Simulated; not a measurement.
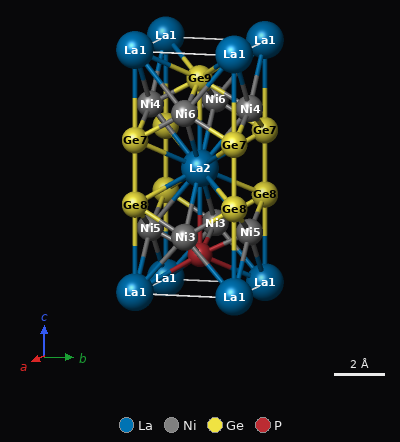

*The structure (ball-and-stick view of the cell of the calculation, seen slightly off an axis; atoms are numbered from 1 in the order of the input).*

**La$_{2}$Ni$_{4}$Ge$_{3}$P: single-point calculation**

- system: La$_{2}$Ni$_{4}$Ge$_{3}$P (10 atoms in the cell)
- method: DFT PBE, scalar-relativistic, plane waves, PAW, no spin polarisation

The structure derives from a Materials Project entry. Figures and captions count atoms from 1; the log counts them from 0 in places.

The input:
```yaml
crystal:
  lattice:
    - [4.159826, 0.0, 0.0]
    - [0.0, 4.159826, 0.0]
    - [0.0, 0.0, 9.817086]
  atoms:
    - { symbol: La, position: [0.0, 0.0, 0.005548] }
    - { symbol: La, position: [0.5, 0.5, 0.497398] }
    - { symbol: Ni, position: [0.0, 0.5, 0.241869] }
    - { symbol: Ni, position: [0.5, 0.0, 0.752402] }
    - { symbol: Ni, position: [0.5, 0.0, 0.241869] }
    - { symbol: Ni, position: [0.0, 0.5, 0.752402] }
    - { symbol: Ge, position: [0.0, 0.0, 0.633119] }
    - { symbol: Ge, position: [0.0, 0.0, 0.367466] }
    - { symbol: Ge, position: [0.5120197335, 0.5, 0.86814] }
    - { symbol: P, position: [0.5, 0.5, 0.139786] }
basis:
  ecutwfc: 420
  fft_grid_basis: typed
kpoints:
  mp_grid: { grid: [8, 8, 4] }
hamiltonian:
  xc: pbe
  pseudopotentials: { kind: paw }
scf:
  occupations: { method: gaussian, width: 0.05 }
output:
  forces: true
  stress: true
  eigenvalues: true
  bader: true
  write_density: true
  volumetric_format: npy
```

Hardware: 2 threads of Arm Neoverse N1, 54 GiB of memory available, shared host.

Launched with:
```bash
dft run input.yaml --threads 2 --pin off --max-ram 4096MiB --backend cpu --events-out ev --progress --plain --runs-dir out
```

Log:
```
Engine: dft, aarch64-unknown-linux-gnu
Pseudopotentials: kind: paw
Pseudopotential: La, paw, valence charge 11, recommended cutoff 420 eV (normal), La.paw
Pseudopotential: Ni, paw, valence charge 18, recommended cutoff 420 eV (normal), Ni.paw
Pseudopotential: Ge, paw, valence charge 14, recommended cutoff 420 eV (normal), Ge.paw
Pseudopotential: P, paw, valence charge 5, recommended cutoff 420 eV (normal), P.paw
Functional definition: PBE
  parameter kappa = 0.804
  parameter beta = 0.06672455060314922
  exchange = pbe_x(kappa = kappa, mu = beta*pi^2/3)
  correlation = pbe_c(beta = beta)
Crystal: 10 atoms, lattice volume = 169.876 Å³
Basis set: ecut = 420 eV, 3297 PW (Γ), exchange–correlation on 60×60×144 points (8 copies of the dense FFT grid, shifted against one another)
Bands: 85, of which v1, the nominal top of the filled ones, is band 71 counted from 1 (70 counted from 0)
Symmetry: 2 space group operations
Space group: Pm (ITA 6), of the structure as read, at distance tolerance 5.5e-5 Å
k-points: 90 of 256 (time reversal used)
Non-local potential: La, projectors of the file, l = 0: 3, l = 1: 2, l = 2: 2, l = 3: 3
Non-local potential: Ni, projectors of the file, l = 0: 3, l = 1: 2, l = 2: 3, l = 3: 1
Non-local potential: Ge, projectors of the file, l = 0: 2, l = 1: 2, l = 2: 3, l = 3: 1
Non-local potential: P, projectors of the file, l = 0: 2, l = 1: 2, l = 2: 2
PAW form: soft (Blöchl's): semilocal exchange-correlation on the pseudo side does not see the compensation charge
PAW one-centre angular grid: La, 590 points (default); XC on 64 Gauss nodes
PAW one-centre angular grid: Ni, 590 points (default); XC on 64 Gauss nodes
PAW one-centre angular grid: Ge, 590 points (default); XC on 64 Gauss nodes
PAW one-centre angular grid: P, 110 points (default); XC on 64 Gauss nodes
Initial density: superposition of atomic densities (neutral atoms: chi_scale 0, normalization atom), corrected by the library's trained network
Initial wavefunctions: pseudopotential atomic-orbital guess
Functional: x = pbe(κ = 0.804, μ = 0.2195149727645171), c = pbe(β = 0.06672455060314922)
SCF iter   1: F=—  HF=-49507.421593 eV  |F-HF|=—  |Δ(HF+E_count)|=         —  Δρ=1.09e-2  dr2=4.10e-1  ethr=1.77e-3  ⟨swp⟩=6.7  Hψ=27883  notcnv=0  defer=25
preconditioner: auto → Kerker (q_TF=auto, 2.645 Å⁻¹)  [metal: Δε(μ)=0.018 eV  Ē_g=12.671 eV  σ=0.050 eV  W_gap=0.20  n_scr=56 (ndim 8)  ℏωp=29.2 eV  f_vac=0.000  D(μ)=5.50/eV (n_scr^D=38)]
SCF iter   2: F=—  HF=-49507.406182 eV  |F-HF|=—  |Δ(HF+E_count)|=   1.54e-2  Δρ=3.03e-3  dr2=9.56e-2  ethr=2.91e-4  ⟨swp⟩=2.0  Hψ=14700  notcnv=0  defer=587
SCF iter   3: F=—  HF=-49507.401365 eV  |F-HF|=—  |Δ(HF+E_count)|=   4.82e-3  Δρ=1.23e-3  dr2=2.18e-2  ethr=6.78e-5  ⟨swp⟩=2.1  Hψ=11456  notcnv=0  defer=647
SCF iter   4: F=—  HF=-49507.400092 eV  |F-HF|=—  |Δ(HF+E_count)|=   1.27e-3  Δρ=6.24e-4  dr2=1.62e-3  ethr=1.55e-5  ⟨swp⟩=1.8  Hψ=7250  notcnv=0  defer=647
SCF iter   5: F=—  HF=-49507.399954 eV  |F-HF|=—  |Δ(HF+E_count)|=   1.38e-4  Δρ=1.17e-4  dr2=6.52e-5  ethr=1.15e-6  ⟨swp⟩=2.0  Hψ=10778  notcnv=0  defer=647
SCF iter   6: F=—  HF=-49507.400026 eV  |F-HF|=—  |Δ(HF+E_count)|=   7.18e-5  Δρ=9.89e-5  dr2=3.55e-5  ethr=4.62e-8  ⟨swp⟩=2.0  Hψ=12356  notcnv=0  defer=684
SCF iter   7: F=—  HF=-49507.400025 eV  |F-HF|=—  |Δ(HF+E_count)|=   6.05e-7  Δρ=5.28e-5  dr2=6.41e-6  ethr=2.52e-8  ⟨swp⟩=1.6  Hψ=7191  notcnv=0  defer=686
SCF iter   8: F=—  HF=-49507.400025 eV  |F-HF|=—  |Δ(HF+E_count)|=   3.25e-7  Δρ=1.83e-5  dr2=7.80e-7  ethr=4.55e-9  ⟨swp⟩=2.0  Hψ=8928  notcnv=0  defer=688
SCF iter   9: F=-49507.400025 eV  HF=-49507.400025 eV  |F-HF|=4.28e-8  |Δ(HF+E_count)|=   1.01e-7  Δρ=3.70e-6  dr2=2.90e-8  ethr=7.09e-11  ⟨swp⟩=10.8  Hψ=42385  notcnv=0
SCF 1 converged in 9 iterations: F = -49507.400025 eV  dr2 = 2.90e-8
  greatest PAW one-centre occupation: 1.001 electrons in one spin orbital (limit 2), on the Ni atom at site 2 (counted from 0), in its partial waves of l = 1
```

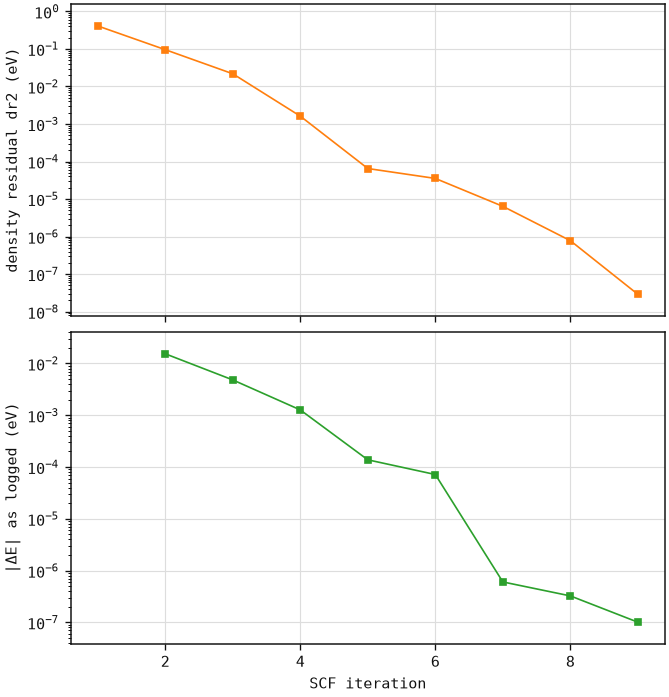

*Convergence of the self-consistent field: density residual dr2 and size of the energy change against the SCF iteration.*

The residual falls at every step.

```
SCF converged after 9 iterations
Free energy (F): -49507.400025 eV
Harris-Foulkes:  -49507.400025 eV  (|F-HF|=4.28e-8)
Internal energy: -49507.391255 eV  (E = F + TS)
E sigma→0 (E₀):  -49507.395640 eV
Entropy (-TS):   -0.008770 eV (-0.877 meV/atom)
Fermi energy:    14.017058 eV
--- Per-component energies (eV) ---
  E_band       = -1608.946661
  E_kinetic    = 1932.864318
  E_local      = -26426.374951  (includes V_loc(G=0)·N_el)
  E_nonlocal   = 4035.127231
  E_hartree    = 11522.875255
  E_xc         = -911.116713
  E_vxc        = -994.127527  (∫ρ·V_xc dr)
  E_paw        = -23995.511639  (= ΣΔE_a)
  E_vpaw       = -3202.173771  (= ΣTr[D̂ρ^β])
  E_aug_tail   = 0.003222  (compensation charges beyond the density's cutoff)
  E_ewald      = -15665.257977
  E_smearing   = -0.008770  (= −TS)
  E_closure    = 0.000000  (closes the sum)
  Σ components = -49507.400025   (vs F -49507.400025, Δ=0.00e0)
--- Forces (eV/Å), atoms counted from 1 ---
  atom   1  La     0.11433451     0.00000000     0.00352031
  atom   2  La    -0.00068303     0.00000000    -0.02233481
  atom   3  Ni    -0.00099537     0.00000000     0.00793403
  atom   4  Ni    -0.01380869     0.00000000     0.01819778
  atom   5  Ni     0.00225080     0.00000000     0.00752582
  atom   6  Ni     0.33334459     0.00000000    -0.00789446
  atom   7  Ge     0.02465819     0.00000000     0.10480915
  atom   8  Ge     0.00184409     0.00000000    -0.16166404
  atom   9  Ge    -0.47658797     0.00000000     0.12237527
  atom  10  P      0.01563940     0.00000000    -0.07244268
  max |Σ_I F_I| component: 2.64e-5 eV/Å
--- Stress (GPa, compression-positive) ---
        0.593603       0.000000      -0.174146
        0.000000       0.536248       0.000000
       -0.174146       0.000000       1.181922
  P = ⅓ Tr σ = 0.7706 GPa (7.706 kbar)
--- Band table (eV; the first three rows and the last of 90) ---
  k-point 0: bands = ["-89.0284", "-89.0264", "-88.9594", "-88.9565", "-49.4730", "-49.4701", "-49.4635", "-49.4633", "-49.4063", "-49.3952", "-49.3879", "-49.3879", "-49.3696", "-49.3639", "-49.3429", "-49.3413", "-18.1813", "-18.1001", "-10.1443", "-10.1176", "-10.1079", "-10.1071", "-10.0993", "-10.0993", "-10.0547", "-10.0522", "-10.0391", "-10.0342", "-10.0089", "-10.0089", "-9.9848", "-9.9772", "-9.9585", "-2.1890", "-1.9801", "-1.8640", "-1.8637", "-1.7774", "-1.7774", "2.2821", "3.8866", "4.5960", "6.4060", "8.5352", "9.8690", "10.3078", "10.3078", "11.0930", "11.0941", "11.3645", "11.4330", "11.4332", "11.5432", "11.5843", "11.6331", "11.7919", "11.7941", "12.0217", "12.4152", "12.6670", "12.6673", "12.6805", "12.7284", "12.8389", "13.1926", "13.1944", "13.2536", "13.3192", "13.5227", "14.3510", "14.8212", "15.1558", "15.1559", "15.7131", "15.8331", "16.1299", "16.3227", "16.3227", "16.5267", "16.5882", "16.6121", "16.6594", "16.6603", "16.6760", "16.7087"]
  k-point 1: bands = ["-89.0284", "-89.0264", "-88.9594", "-88.9565", "-49.4730", "-49.4700", "-49.4635", "-49.4633", "-49.4063", "-49.3952", "-49.3879", "-49.3879", "-49.3696", "-49.3639", "-49.3429", "-49.3413", "-18.1813", "-18.1001", "-10.1444", "-10.1176", "-10.1079", "-10.1071", "-10.0993", "-10.0993", "-10.0547", "-10.0522", "-10.0391", "-10.0342", "-10.0089", "-10.0089", "-9.9847", "-9.9772", "-9.9585", "-2.1708", "-2.0015", "-1.8640", "-1.8637", "-1.7774", "-1.7774", "2.3360", "3.6966", "4.8440", "6.1458", "8.8680", "9.8574", "10.3082", "10.3082", "11.0937", "11.0948", "11.3649", "11.4251", "11.4252", "11.5430", "11.5527", "11.6978", "11.7942", "11.7945", "11.8929", "12.2484", "12.6822", "12.7236", "12.7239", "12.8375", "12.8390", "13.1247", "13.1269", "13.2536", "13.3191", "13.7154", "13.9928", "14.2764", "15.2679", "15.2680", "15.8571", "16.0706", "16.0710", "16.1006", "16.3637", "16.5291", "16.6086", "16.6367", "16.6837", "16.6842", "16.6923", "16.7341"]
  k-point 2: bands = ["-89.0284", "-89.0264", "-88.9594", "-88.9565", "-49.4730", "-49.4700", "-49.4635", "-49.4633", "-49.4063", "-49.3952", "-49.3879", "-49.3879", "-49.3696", "-49.3639", "-49.3429", "-49.3413", "-18.1813", "-18.1001", "-10.1445", "-10.1175", "-10.1079", "-10.1072", "-10.0993", "-10.0993", "-10.0547", "-10.0522", "-10.0391", "-10.0342", "-10.0089", "-10.0089", "-9.9846", "-9.9772", "-9.9585", "-2.1464", "-2.0290", "-1.8640", "-1.8637", "-1.7774", "-1.7774", "2.3978", "3.5426", "5.1158", "5.8446", "9.2842", "9.7433", "10.3087", "10.3087", "11.0945", "11.0955", "11.3653", "11.4177", "11.4177", "11.5428", "11.5594", "11.7165", "11.7754", "11.7938", "11.8446", "12.0445", "12.6829", "12.8109", "12.8112", "12.8391", "13.0264", "13.0266", "13.0986", "13.2536", "13.3191", "13.3465", "14.0023", "14.0886", "15.4676", "15.4680", "15.7770", "15.7818", "15.9001", "16.0572", "16.5310", "16.5738", "16.6049", "16.6318", "16.6906", "16.6906", "16.7354", "16.7356"]
  k-point 89: bands = ["-89.0275", "-89.0273", "-88.9589", "-88.9569", "-49.4723", "-49.4716", "-49.4714", "-49.4530", "-49.4063", "-49.3984", "-49.3953", "-49.3794", "-49.3730", "-49.3552", "-49.3545", "-49.3355", "-18.1369", "-18.0559", "-10.1429", "-10.1157", "-10.1121", "-10.1114", "-10.1027", "-10.1027", "-10.0483", "-10.0459", "-10.0398", "-10.0349", "-10.0120", "-10.0120", "-9.9816", "-9.9710", "-9.9598", "-2.1988", "-2.1981", "-2.1088", "-2.1088", "-1.9621", "-1.8612", "3.0823", "4.5062", "5.6819", "6.4425", "8.5602", "8.5604", "9.2103", "9.2110", "10.4750", "11.2488", "11.2763", "11.2764", "11.4853", "11.5480", "11.7152", "11.7217", "12.0115", "12.0116", "12.0931", "12.0965", "12.1908", "12.2972", "12.4584", "12.5845", "12.6562", "12.6731", "12.9582", "12.9583", "13.1335", "13.1368", "13.4672", "13.4674", "13.5918", "13.5925", "15.1203", "15.5265", "16.3702", "16.3704", "16.4192", "16.4192", "16.5289", "16.5294", "16.6071", "16.6072", "16.6256", "16.6696"]
--- Bader charges: 10 sites ---
  site symbol  charge [e]  shift [e]
     0     La      1.4766     0.0000
     1     La      1.4345     0.0000
     2     Ni     -0.1655     0.0044
     3     Ni     -0.3219     0.0033
     4     Ni     -0.1655     0.0044
     5     Ni     -0.3223     0.0033
     6     Ge     -0.3998     0.0033
     7     Ge     -0.4299     0.0032
     8     Ge     -0.2921     0.0032
     9      P     -0.8140     0.0057
  estimated error of the sums over rays = 9.7e-4 e
```

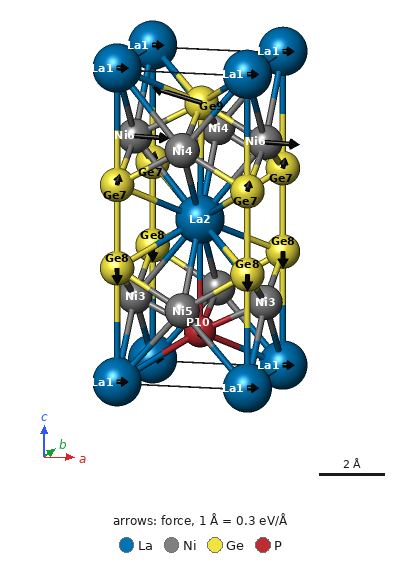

*Forces on the atoms as black arrows (ball-and-stick view of the cell of the calculation, seen at an oblique angle; atoms are numbered from 1 in the order of the input); the smallest are left out.*

The largest act on Ge9 (0.49 eV/Å); Ni6 (0.33 eV/Å); Ge8 (0.16 eV/Å). The geometry is not a stationary point of this energy.

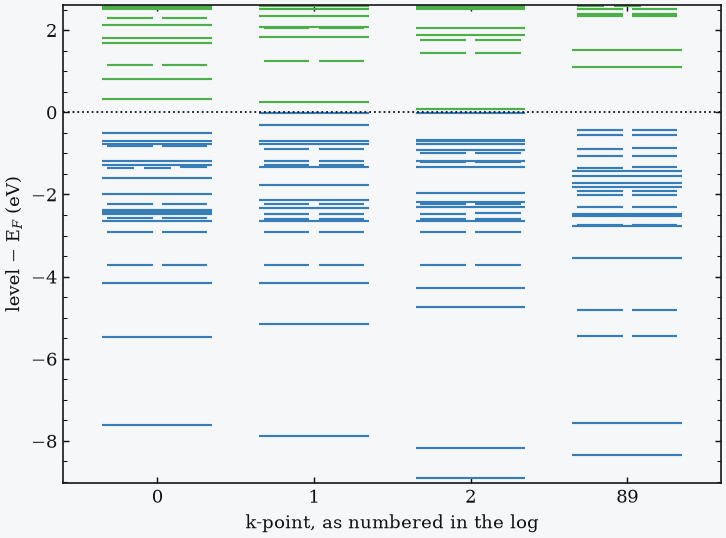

*Kohn–Sham levels near the Fermi level (dotted) at the few k-points that the log prints; levels within 0.02 eV of each other stand side by side.*

The system is metallic on the full mesh.

Summary:

| quantity | value |
| --- | --- |
| outcome | converged |
| space group (tolerance 0.01 Å) | Pm (6) |
| electrons treated | 141 |
| free energy | −49507.4000 eV |
| Fermi energy | 14.017 eV |
| gap on the k-point mesh | none (metallic) |
| pressure | 0.77 GPa |
| largest force (length of the vector) | 0.492 eV/Å |
| wall time | 3.8 min (CPU time 7.6 min) |
| peak memory | 1.1 GiB |

Notes:

The run has no spin polarisation, so a magnetic state may lie lower.
